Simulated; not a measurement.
**Single-point calculation, with input and output: PbTe**

- system: PbTe (16 atoms in the cell)
- method: DFT PBE+D3(BJ), scalar-relativistic, plane waves, PAW, no spin polarisation

The structure derives from an entry of the Crystallography Open Database. It belongs to a series of runs on one base structure; here: the host in the larger cell, on the changed cell's mesh. Figures and captions count atoms from 1; the log counts them from 0 in places.

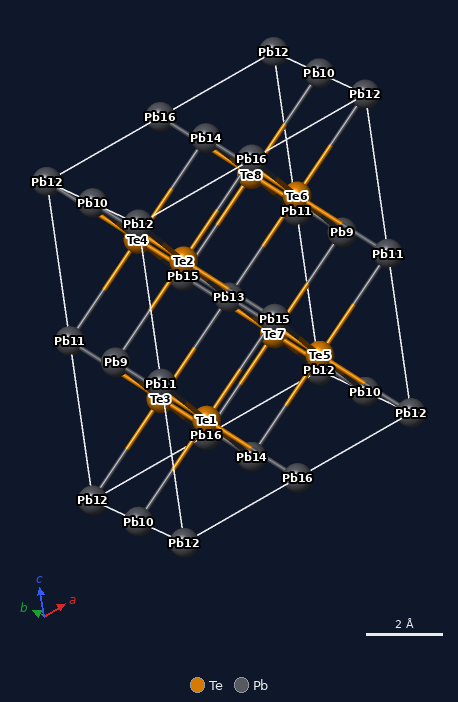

**Figure 1.** The structure (ball-and-stick view of the cell of the calculation, seen slightly off an axis; atoms are numbered from 1 in the order of the input). Near neighbours in the crystal (not all of them lie inside the picture): Te has 6 Pb at 3.24 Å; Pb has 6 Te at 3.24 Å.

**The input**
```yaml
crystal:
  lattice:
    - [0.0, 6.4723222451, 6.4723222451]
    - [6.4723222451, 0.0, 6.4723222451]
    - [6.4723222451, 6.4723222451, 0.0]
  atoms:
    - { symbol: Te, position: [0.25, 0.25, 0.25] }
    - { symbol: Te, position: [0.25, 0.25, 0.75] }
    - { symbol: Te, position: [0.25, 0.75, 0.25] }
    - { symbol: Te, position: [0.25, 0.75, 0.75] }
    - { symbol: Te, position: [0.75, 0.25, 0.25] }
    - { symbol: Te, position: [0.75, 0.25, 0.75] }
    - { symbol: Te, position: [0.75, 0.75, 0.25] }
    - { symbol: Te, position: [0.75, 0.75, 0.75] }
    - { symbol: Pb, position: [0.0, 0.5, 0.5] }
    - { symbol: Pb, position: [0.0, 0.5, 0.0] }
    - { symbol: Pb, position: [0.0, 0.0, 0.5] }
    - { symbol: Pb, position: [0.0, 0.0, 0.0] }
    - { symbol: Pb, position: [0.5, 0.5, 0.5] }
    - { symbol: Pb, position: [0.5, 0.5, 0.0] }
    - { symbol: Pb, position: [0.5, 0.0, 0.5] }
    - { symbol: Pb, position: [0.5, 0.0, 0.0] }
basis:
  ecutwfc: 420
kpoints:
  mp_grid: { grid: [4, 4, 4] }
hamiltonian:
  xc: pbe
  dispersion: d3bj
scf:
  occupations: { method: gaussian, width: 0.1 }
output:
  forces: true
  stress: true
  eigenvalues: true
```

Hardware: 2 threads of Intel Xeon @ 2.50GHz (Skylake/Cascade Lake), 16 GiB of memory available, shared host.

Run as:
```bash
dft run input.yaml --threads 2 --pin off --max-ram 5120MiB --backend cpu --events-out ev --progress --plain --runs-dir out
```

**Log**
```
Engine: dft, x86_64-unknown-linux-gnu
Pseudopotentials: kind: paw
Pseudopotential: Te, paw, valence charge 16, recommended cutoff 420 eV (normal), Te.paw
Pseudopotential: Pb, paw, valence charge 14, recommended cutoff 420 eV (normal), Pb.paw
Functional definition: PBE
  parameter kappa = 0.804
  parameter beta = 0.06672455060314922
  exchange = pbe_x(kappa = kappa, mu = beta*pi^2/3)
  correlation = pbe_c(beta = beta)
Crystal: 16 atoms, lattice volume = 542.264 Å³
Basis set: ecut = 420 eV, 10657 PW (Γ), exchange–correlation on 128×128×128 points (8 copies of the dense FFT grid, shifted against one another)
Bands: 144, of which v1, the nominal top of the filled ones, is band 120 counted from 1 (119 counted from 0)
Symmetry: 384 space group operations
Space group: Fm-3m (ITA 225), of the structure as read, at distance tolerance 8.2e-5 Å
k-points: 8 of 64
Non-local potential: Te, projectors of the file, l = 0: 2, l = 1: 2, l = 2: 2, l = 3: 2
Non-local potential: Pb, projectors of the file, l = 0: 2, l = 1: 2, l = 2: 2, l = 3: 2
PAW form: soft (Blöchl's): semilocal exchange-correlation on the pseudo side does not see the compensation charge
PAW one-centre angular grid: Te, 590 points (default); XC on 64 Gauss nodes
PAW one-centre angular grid: Pb, 590 points (default); XC on 64 Gauss nodes
Initial density: superposition of atomic densities (neutral atoms: chi_scale 0, normalization atom), corrected by the library's trained network
Initial wavefunctions: pseudopotential atomic-orbital guess
Functional: x = pbe(κ = 0.804, μ = 0.2195149727645171), c = pbe(β = 0.06672455060314922)
SCF iter   1: F=—  HF=-151103.767494 eV  |F-HF|=—  |Δ(HF+E_count)|=         —  Δρ=5.21e-4  dr2=1.71e-3  ethr=1.77e-3  ⟨swp⟩=7.6  Hψ=4670  notcnv=0  defer=4
preconditioner: auto → Resta (q_TF=auto, 2.382 Å⁻¹)  ε∞=3.1  [insulator: Δε(μ)=0.738 eV  Ē_g=14.011 eV  σ=0.100 eV  W_gap=1.00  n_scr=136 (ndim 8)  ℏωp=20.2 eV  f_vac=0.014  D(μ)=0.00/eV (n_scr^D=0)  ε∞_Penn≈3.1]
SCF iter   2: F=—  HF=-151103.754431 eV  |F-HF|=—  |Δ(HF+E_count)|=   1.31e-2  Δρ=3.91e-4  dr2=5.11e-4  ethr=7.13e-7  ⟨swp⟩=3.2  Hψ=2934  notcnv=0  defer=4
SCF iter   3: F=—  HF=-151103.754750 eV  |F-HF|=—  |Δ(HF+E_count)|=   3.19e-4  Δρ=2.14e-4  dr2=1.47e-4  ethr=2.13e-7  ⟨swp⟩=3.0  Hψ=1769  notcnv=0
automatic band count: iteration 3 solves 139 bands in place of 144: the levels show a gap, and the empty bands left out lie too high to hold charge; the band table lists the bands solved (type scf.n_extra_bands for more)
SCF iter   4: F=—  HF=-151103.755014 eV  |F-HF|=—  |Δ(HF+E_count)|=   2.65e-4  Δρ=3.29e-5  dr2=5.10e-6  ethr=6.13e-8  ⟨swp⟩=2.0  Hψ=1661  notcnv=0
SCF iter   5: F=—  HF=-151103.754477 eV  |F-HF|=—  |Δ(HF+E_count)|=   5.37e-4  Δρ=1.80e-5  dr2=1.19e-6  ethr=2.12e-9  ⟨swp⟩=2.0  Hψ=1939  notcnv=0
SCF iter   6: F=—  HF=-151103.754477 eV  |F-HF|=—  |Δ(HF+E_count)|=   3.97e-7  Δρ=5.28e-6  dr2=1.27e-7  ethr=4.97e-10  ⟨swp⟩=2.2  Hψ=1958  notcnv=0
SCF iter   7: F=-151103.754477 eV  HF=-151103.754477 eV  |F-HF|=3.87e-9  |Δ(HF+E_count)|=   4.46e-8  Δρ=9.71e-7  dr2=4.20e-9  ethr=4.17e-11  ⟨swp⟩=10.0  Hψ=5137  notcnv=0
SCF 1 converged in 7 iterations: F = -151103.754477 eV  dr2 = 4.20e-9
  greatest PAW one-centre occupation: 0.998 electrons in one spin orbital (limit 2), on the Te atom at site 7 (counted from 0), in its partial waves of l = 2
SCF converged after 7 iterations
Free energy (F): -151103.754477 eV
Harris-Foulkes:  -151103.754477 eV  (|F-HF|=3.87e-9)
Internal energy: -151103.754477 eV  (E = F + TS)
E sigma→0 (E₀):  -151103.754477 eV
Fermi energy:    8.998736 eV
--- Per-component energies (eV) ---
  E_band       = -2546.441641
  E_kinetic    = 3745.973744
  E_local      = -19140.875419  (includes V_loc(G=0)·N_el)
  E_nonlocal   = 318.468660
  E_hartree    = 10062.425958
  E_xc         = -2764.123802
  E_vxc        = -1896.370112  (∫ρ·V_xc dr)
  E_paw        = -120532.260851  (= ΣΔE_a)
  E_vpaw       = -5698.478664  (= ΣTr[D̂ρ^β])
  E_aug_tail   = -0.001324  (compensation charges beyond the density's cutoff)
  E_ewald      = -22786.953978
  E_disp       = -6.407465  (pairwise vdW)
  E_smearing   = -0.000000  (= −TS)
  E_closure    = 0.000000  (closes the sum)
  Σ components = -151103.754477   (vs F -151103.754477, Δ=0.00e0)
--- Forces (eV/Å), atoms counted from 1 ---
  atom   1  Te     0.00000000    -0.00000000    -0.00000000
  atom   2  Te    -0.00000000    -0.00000000     0.00000000
  atom   3  Te     0.00000000    -0.00000000     0.00000000
  atom   4  Te    -0.00000000    -0.00000000     0.00000000
  atom   5  Te    -0.00000000     0.00000000    -0.00000000
  atom   6  Te    -0.00000000    -0.00000000     0.00000000
  atom   7  Te    -0.00000000    -0.00000000    -0.00000000
  atom   8  Te     0.00000000     0.00000000    -0.00000000
  atom   9  Pb     0.00000000    -0.00000000    -0.00000000
  atom  10  Pb     0.00000000    -0.00000000     0.00000000
  atom  11  Pb     0.00000000    -0.00000000     0.00000000
  atom  12  Pb     0.00000000    -0.00000000     0.00000000
  atom  13  Pb     0.00000000    -0.00000000     0.00000000
  atom  14  Pb     0.00000000    -0.00000000     0.00000000
  atom  15  Pb     0.00000000    -0.00000000     0.00000000
  atom  16  Pb     0.00000000    -0.00000000     0.00000000
  max |Σ_I F_I| component: 9.49e-26 eV/Å
--- Stress (GPa, compression-positive) ---
       -0.052964      -0.000000       0.000000
        0.000000      -0.052964       0.000000
        0.000000       0.000000      -0.052964
  P = ⅓ Tr σ = -0.0530 GPa (-0.530 kbar)
--- Band table (eV; the first three rows and the last of 8) ---
  k-point 0: bands = ["-27.5165", "-27.5165", "-27.5165", "-27.5162", "-27.5162", "-27.5160", "-27.5160", "-27.5160", "-27.5160", "-27.5160", "-27.5160", "-27.5160", "-27.5160", "-27.5158", "-27.5158", "-27.5158", "-27.5111", "-27.5111", "-27.5111", "-27.5109", "-27.5109", "-27.5109", "-27.5107", "-27.5107", "-27.5107", "-27.5107", "-27.5104", "-27.5104", "-27.5104", "-27.5104", "-27.5104", "-27.5104", "-27.5104", "-27.5104", "-27.5100", "-27.5100", "-27.5100", "-27.5100", "-27.5100", "-27.5100", "-8.1572", "-8.1572", "-8.1572", "-8.1114", "-8.1114", "-8.1114", "-8.1114", "-8.1114", "-8.1114", "-8.1114", "-8.1114", "-8.0973", "-8.0973", "-8.0973", "-8.0958", "-8.0958", "-8.0878", "-8.0878", "-8.0878", "-8.0856", "-8.0856", "-8.0856", "-8.0856", "-8.0849", "-8.0849", "-8.0849", "-8.0709", "-8.0709", "-8.0709", "-8.0709", "-8.0709", "-8.0709", "-8.0709", "-8.0709", "-8.0625", "-8.0625", "-8.0625", "-8.0625", "-8.0625", "-8.0625", "-3.3563", "-1.9389", "-1.9389", "-1.9389", "-1.9389", "-1.6938", "-1.6938", "-1.6938", "0.0736", "0.0736", "0.0736", "0.0736", "1.3523", "1.3523", "1.3523", "3.0245", "4.1632", "4.1632", "4.1632", "5.8504", "5.8504", "5.8504", "5.8504", "5.8504", "5.8504", "7.2932", "7.2932", "7.2932", "7.7475", "7.7475", "7.7475", "7.7475", "7.7475", "7.7475", "7.7475", "7.7475", "8.6284", "8.6284", "8.6284", "8.6284", "9.3691", "9.3691", "9.3691", "9.3691", "9.9101", "9.9101", "9.9101", "9.9101", "9.9101", "9.9101", "9.9101", "9.9101", "11.9426", "11.9426", "11.9426", "12.6976", "12.6976", "12.6976", "14.0807"]
  k-point 1: bands = ["-27.5164", "-27.5164", "-27.5164", "-27.5162", "-27.5162", "-27.5161", "-27.5161", "-27.5161", "-27.5161", "-27.5161", "-27.5160", "-27.5160", "-27.5160", "-27.5158", "-27.5158", "-27.5158", "-27.5110", "-27.5110", "-27.5110", "-27.5109", "-27.5108", "-27.5108", "-27.5107", "-27.5106", "-27.5106", "-27.5106", "-27.5105", "-27.5105", "-27.5105", "-27.5105", "-27.5105", "-27.5104", "-27.5104", "-27.5104", "-27.5101", "-27.5101", "-27.5101", "-27.5101", "-27.5101", "-27.5101", "-8.1500", "-8.1500", "-8.1500", "-8.1173", "-8.1173", "-8.1173", "-8.1090", "-8.1090", "-8.1072", "-8.1072", "-8.1072", "-8.0977", "-8.0977", "-8.0946", "-8.0946", "-8.0946", "-8.0883", "-8.0883", "-8.0883", "-8.0874", "-8.0858", "-8.0856", "-8.0856", "-8.0844", "-8.0844", "-8.0844", "-8.0735", "-8.0735", "-8.0735", "-8.0735", "-8.0735", "-8.0700", "-8.0700", "-8.0700", "-8.0654", "-8.0654", "-8.0654", "-8.0642", "-8.0642", "-8.0642", "-3.2234", "-2.2933", "-1.9156", "-1.9156", "-1.9156", "-1.7428", "-1.7428", "-1.7428", "0.2355", "0.2355", "0.2355", "0.6040", "1.1255", "1.1255", "1.1255", "2.5943", "4.5186", "4.5186", "4.5186", "6.0224", "6.0224", "6.0224", "6.1018", "6.1018", "6.1018", "6.7796", "6.7796", "6.7796", "7.2460", "7.2460", "7.2460", "7.3328", "7.3328", "7.5328", "7.6391", "7.6391", "7.7186", "7.7186", "7.7186", "8.3771", "9.8194", "10.2490", "10.2490", "10.3315", "10.3315", "10.3315", "10.6523", "10.6523", "10.6523", "11.2555", "11.2555", "11.2555", "11.9268", "12.1063", "12.1063", "12.2825", "12.2825", "12.2825", "13.4276"]
  k-point 2: bands = ["-27.5162", "-27.5162", "-27.5162", "-27.5162", "-27.5162", "-27.5162", "-27.5161", "-27.5161", "-27.5161", "-27.5161", "-27.5159", "-27.5159", "-27.5159", "-27.5159", "-27.5159", "-27.5159", "-27.5108", "-27.5108", "-27.5108", "-27.5108", "-27.5108", "-27.5108", "-27.5108", "-27.5108", "-27.5107", "-27.5107", "-27.5107", "-27.5107", "-27.5103", "-27.5103", "-27.5103", "-27.5103", "-27.5103", "-27.5103", "-27.5102", "-27.5102", "-27.5102", "-27.5102", "-27.5102", "-27.5102", "-8.1331", "-8.1331", "-8.1331", "-8.1331", "-8.1331", "-8.1331", "-8.1032", "-8.1032", "-8.1032", "-8.1032", "-8.0974", "-8.0974", "-8.0974", "-8.0974", "-8.0974", "-8.0974", "-8.0879", "-8.0879", "-8.0879", "-8.0879", "-8.0879", "-8.0879", "-8.0866", "-8.0866", "-8.0797", "-8.0797", "-8.0797", "-8.0797", "-8.0717", "-8.0717", "-8.0717", "-8.0717", "-8.0717", "-8.0717", "-8.0675", "-8.0675", "-8.0675", "-8.0675", "-8.0675", "-8.0675", "-2.8415", "-2.8415", "-1.8418", "-1.8418", "-1.8418", "-1.8418", "-1.8418", "-1.8418", "0.6509", "0.6509", "0.6509", "0.6509", "0.6509", "0.6509", "1.6275", "1.6275", "5.4675", "5.4675", "5.4675", "5.4675", "5.4675", "5.4675", "6.5186", "6.5186", "6.5186", "6.5186", "6.5186", "6.5186", "6.7620", "6.7620", "6.7620", "6.7620", "6.7620", "6.7620", "7.4556", "7.4556", "7.4556", "7.4556", "7.9768", "7.9768", "10.7523", "10.7523", "11.0835", "11.0835", "11.0835", "11.0835", "11.8039", "11.8039", "11.8039", "11.8039", "11.8039", "11.8039", "12.0512", "12.0512", "12.0512", "12.0512", "12.0512", "12.0512", "13.1400"]
  k-point 7: bands = ["-27.5162", "-27.5162", "-27.5162", "-27.5162", "-27.5162", "-27.5162", "-27.5162", "-27.5162", "-27.5160", "-27.5160", "-27.5160", "-27.5160", "-27.5159", "-27.5159", "-27.5159", "-27.5159", "-27.5109", "-27.5109", "-27.5109", "-27.5109", "-27.5106", "-27.5106", "-27.5106", "-27.5106", "-27.5106", "-27.5106", "-27.5106", "-27.5106", "-27.5105", "-27.5105", "-27.5105", "-27.5105", "-27.5105", "-27.5105", "-27.5105", "-27.5105", "-27.5102", "-27.5102", "-27.5102", "-27.5102", "-8.1311", "-8.1311", "-8.1311", "-8.1311", "-8.1179", "-8.1179", "-8.1179", "-8.1179", "-8.1013", "-8.1013", "-8.1013", "-8.1013", "-8.0973", "-8.0973", "-8.0973", "-8.0973", "-8.0889", "-8.0889", "-8.0889", "-8.0889", "-8.0803", "-8.0803", "-8.0803", "-8.0803", "-8.0788", "-8.0788", "-8.0788", "-8.0788", "-8.0759", "-8.0759", "-8.0759", "-8.0759", "-8.0746", "-8.0746", "-8.0746", "-8.0746", "-8.0668", "-8.0668", "-8.0668", "-8.0668", "-2.5258", "-2.5258", "-2.5258", "-2.5258", "-1.6896", "-1.6896", "-1.6896", "-1.6896", "0.5437", "0.5437", "0.5437", "0.5437", "1.3607", "1.3607", "1.3607", "1.3607", "5.0579", "5.0579", "5.0579", "5.0579", "5.8033", "5.8033", "5.8033", "5.8033", "6.1798", "6.1798", "6.1798", "6.1798", "7.1862", "7.1862", "7.1862", "7.1862", "7.5993", "7.5993", "7.5993", "7.5993", "8.1768", "8.1768", "8.1768", "8.1768", "10.1755", "10.1755", "10.1755", "10.1755", "10.8087", "10.8087", "10.8087", "10.8087", "11.3525", "11.3525", "11.3525", "11.3525", "12.7557", "12.7557", "12.7557", "12.7557", "12.8314", "12.8314", "12.8314"]
```

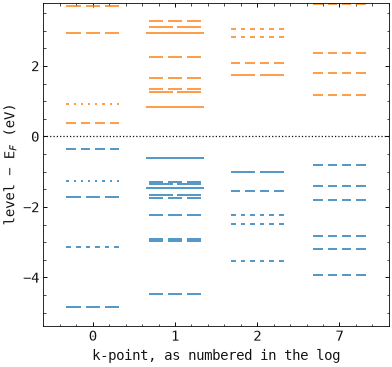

**Figure 2.** Kohn–Sham levels near the Fermi level (dotted) at the few k-points that the log prints; levels within 0.02 eV of each other stand side by side. Among these points the highest filled and lowest empty levels are 0.74 eV apart, which is the gap on the mesh.

**Summary**

```csv
quantity,value
outcome,converged
space group (tolerance 0.01 Å),Fm-3m (225)
electrons treated,240
free energy,−151103.7545 eV
Fermi energy,8.999 eV
gap on the k-point mesh,0.74 eV
pressure,−0.05 GPa
largest force (length of the vector),under 0.001 eV/Å
wall time,16 s (CPU time 31 s)
peak memory,1.5 GiB
```

Spin–orbit coupling is left out, which matters for Pb.
